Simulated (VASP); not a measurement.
# Electronic density of states of P

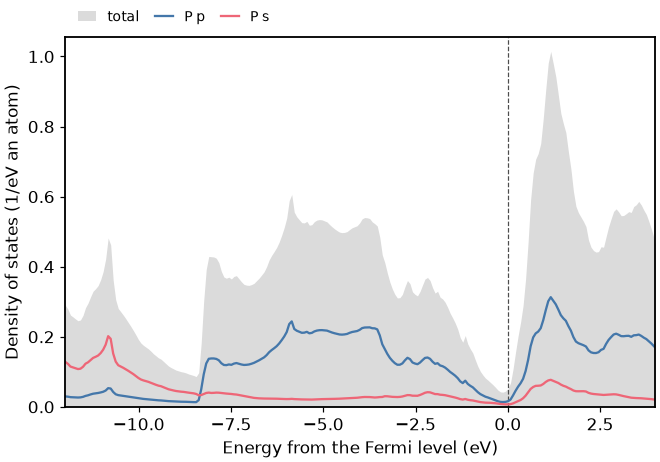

P, trigonal, space group R3̄m (No. 166), a = 3.459 Å and c = 9.331 Å. An r²SCAN calculation by VASP (10 × 10 × 10 k-points). The cell was relaxed with r²SCAN. Zero is the Fermi level.

The density of states at the Fermi level is 0.051 per eV and atom. The Fermi level lies in a dip, since the 2 eV below it average 0.17. The curves by orbital count only what lies inside spheres round the atoms. The run says nothing on whether this crystal structure is the stable one.

The underlying crystal structure is not the ambient form of P, or its cell was measured under non-ambient conditions.

Measured cost: 19 s on 2 MPI ranks of Intel Xeon 6975P-C (Granite Rapids), shared host (VASP, SCF and DOS, r2SCAN, P, 2 atoms, k-mesh 10×10×10, cutoff 400 eV).
